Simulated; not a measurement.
# The cluster Cr3S3−: the relaxed shape and its frontier levels

What does the cluster Cr3S3− look like as a doublet, and where do its frontier electrons sit?

Computed with an electronic-structure code, Gaussian basis. Level: UKS PBE0-D4/def2-TZVPD.

The runs, in order: a search for the lowest solution at PBE-D4/def2-SVP; a single point at PBE0-D4/def2-TZVPD.

5 further runs of the same task are left out: 3 that didn't finish, 2 set aside as unsound or not needed. Runs told in other sessions of the task aren't counted.

**1. The geometry**

The doublet was relaxed beforehand with PBE-D4/def2-SVPD. At that level it is the lowest of the isomers that a small search found.

6 atoms, charge -1, spin multiplicity 2.

Atoms are counted from 1 here; the program's logs count them from 0.

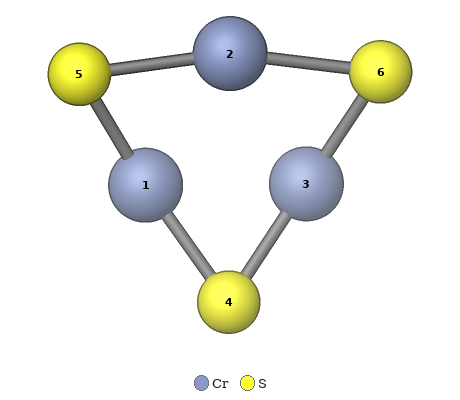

The structure; chromium light blue, sulfur yellow; atoms are numbered from 1 in the order of the file.

No spin-orbit coupling is included. The ion is computed in the gas phase, without counter-ions or solvent.

Bonds by kind at the end (by distance):

| bond | count | shortest (Å) | longest (Å) |
| --- | --- | --- | --- |
| Cr–S | 6 | 2.182 | 2.363 |

**2. Searching for the lowest solution, PBE-D4/def2-SVP**

start.molden holds the orbitals of an earlier run on this state, given as this run's starting guess.

Contents of in.yaml:

```yaml
crystal:
  periodic: [false, false, false]
  atoms:
    - {symbol: Cr, position_ang: [-0.268176, -1.087816, 0.934995]}
    - {symbol: Cr, position_ang: [-0.223714, 1.382241, 0.441063]}
    - {symbol: Cr, position_ang: [-0.044808, -0.297724, -1.427855]}
    - {symbol: S, position_ang: [0.830530, -2.194044, -0.655134]}
    - {symbol: S, position_ang: [-0.356439, 0.358720, 2.566500]}
    - {symbol: S, position_ang: [0.062607, 1.838623, -1.859558]}
basis:
  gaussian: {orbitals: def2-SVP, initial_orbitals: start.molden}
total_charge: -1
magnetization: {spin_polarized: true, initial_magnetization: 1}
hamiltonian: {xc: pbe, dispersion: d4}
output: {orbitals: {seedname: orbitals}}
```

Launch:

```sh
$ dft run in.yaml --threads 4 --pin off --events-out ev --progress --plain --max-ram 4787MiB
```

The program printed (excerpt; [...] marks lines left out):

```text
Functional definition: PBE
  name "PBE"
  cite "Perdew, Burke & Ernzerhof, Phys. Rev. Lett. 77, 3865 (1996) doi:10.1103/PhysRevLett.77.3865"
  parent pbe
[...]
1806 factors; their error is unknown
[...]
mean field -117724.17717627 eV, -4326.2837149147 hartree, gradient 5.3e-6 eV, S^2 4.854246; 21 other end points of the search recorded, 0 dependent functions left out
reference -117724.17723593 eV, -4326.2837171072 hartree; 61, 60 occupied and 86, 87 virtual orbitals, 1806 factors
Total energy: -117724.64163170 eV, -4326.3007833370 hartree
```

Wall time 1.8 min (4 threads of Arm Neoverse V2, shared host); peak memory 0.65 GiB.

HOMO 0.44 eV, LUMO 0.50 eV (over both spins); ⟨S²⟩ 4.854 (pure: 0.75); the next solution that the search met lies 0.465 eV higher. Doubts: spin contamination, highest occupied level lies above zero.

**3. Single point, PBE0-D4/def2-TZVPD**

in.yaml: that of step 2 with these lines changed.

```diff
@@ -10,6 +10,7 @@
 basis:
-  gaussian: {orbitals: def2-SVP, initial_orbitals: start.molden}
+  gaussian: {orbitals: def2-TZVPD, initial_orbitals: start.molden}
 total_charge: -1
 magnetization: {spin_polarized: true, initial_magnetization: 1}
-hamiltonian: {xc: pbe, dispersion: d4}
+hamiltonian: {xc: pbe0, dispersion: d4}
+scf: {omitted_lower_state_checks: [starts]}
 output: {orbitals: {seedname: orbitals}}
```

Same command.

The program printed (excerpt; [...] marks lines left out):

```text
Functional definition: PBE0
  name "PBE0"
  cite "Adamo & Barone, J. Chem. Phys. 110, 6158 (1999) doi:10.1063/1.478522"
  cite "Perdew, Burke & Ernzerhof, Phys. Rev. Lett. 77, 3865 (1996) doi:10.1103/PhysRevLett.77.3865"
  parent pbe
[...]
2433 factors; their error is unknown
the host lacks memory for fits, so the integrals are decomposed
2184 factors; integrals over basis functions are off by at most 5.4e-4 eV
[...]
mean field -117750.14042729 eV, -4327.2378467909 hartree, gradient 8.1e-6 eV, S^2 5.853574; 0 other end points of the search recorded, 0 dependent functions left out
reference -117750.14047022 eV, -4327.2378483689 hartree; 61, 60 occupied and 221, 222 virtual orbitals, 2184 factors
Total energy: -117750.54371151 eV, -4327.2526672128 hartree
Checks for a lower state left out: starts
```

It took 62 s on 4 threads of Arm Neoverse V2, shared host; peak memory 1.8 GiB.

From the report: HOMO -1.46 eV, LUMO 0.96 eV (over both spins); ⟨S²⟩ 5.854 (pure: 0.75). Doubts: spin contamination.

Mulliken charges, from this run's orbitals:

| atom | value (e) |
| --- | --- |
| Cr1 | 0.32 |
| Cr2 | 0.39 |
| Cr3 | 0.35 |
| S4 | -0.62 |
| S5 | -0.71 |
| S6 | -0.73 |

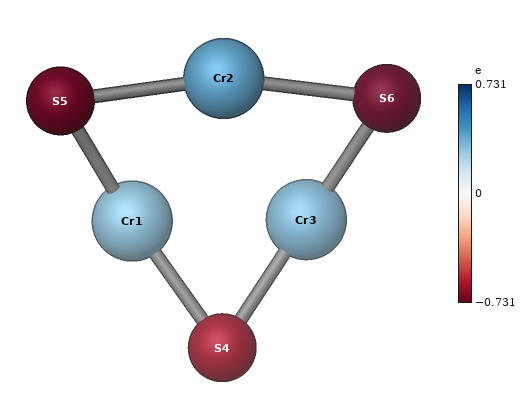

Mulliken charges, from this run's orbitals, as colours on the atoms.

Mulliken spin populations:

| atom | value (e) |
| --- | --- |
| Cr1 | 2.35 |
| Cr2 | -4.78 |
| Cr3 | 3.90 |
| S4 | -0.28 |
| S5 | -0.05 |
| S6 | -0.15 |

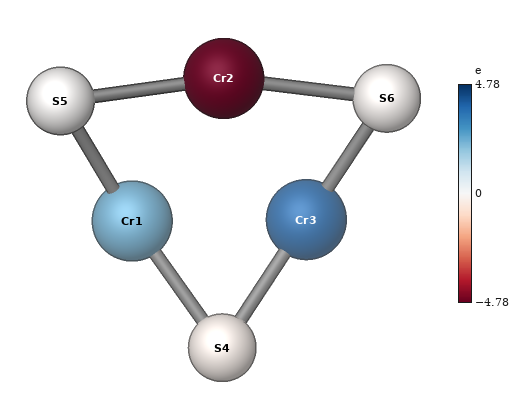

Mulliken spin populations, as colours on the atoms.

Largest Mayer bond orders: Cr1–S5 1.25; Cr3–S6 1.19; Cr1–S4 0.94; Cr3–S4 0.91; Cr1–Cr3 0.66; Cr2–S5 0.63; Cr2–S6 0.61; Cr1–Cr2 0.44; Cr2–Cr3 0.42.

**4. Results**

| quantity | value |
| --- | --- |
| point group | Cs |
| commonest bond | Cr–S, 6 of mean length 2.257 Å |
| HOMO, LUMO at PBE0-D4/def2-TZVPD (over both spins) | -1.46, 0.96 eV |
| ⟨S²⟩ | 5.854 |

No usable vibrations, so a minimum isn't proven. Doubts on the single point: spin contamination. Whether this spin is the lowest isn't tested here.

The anion's highest level is positive in at least one run, so there the basis alone may hold the extra electron.
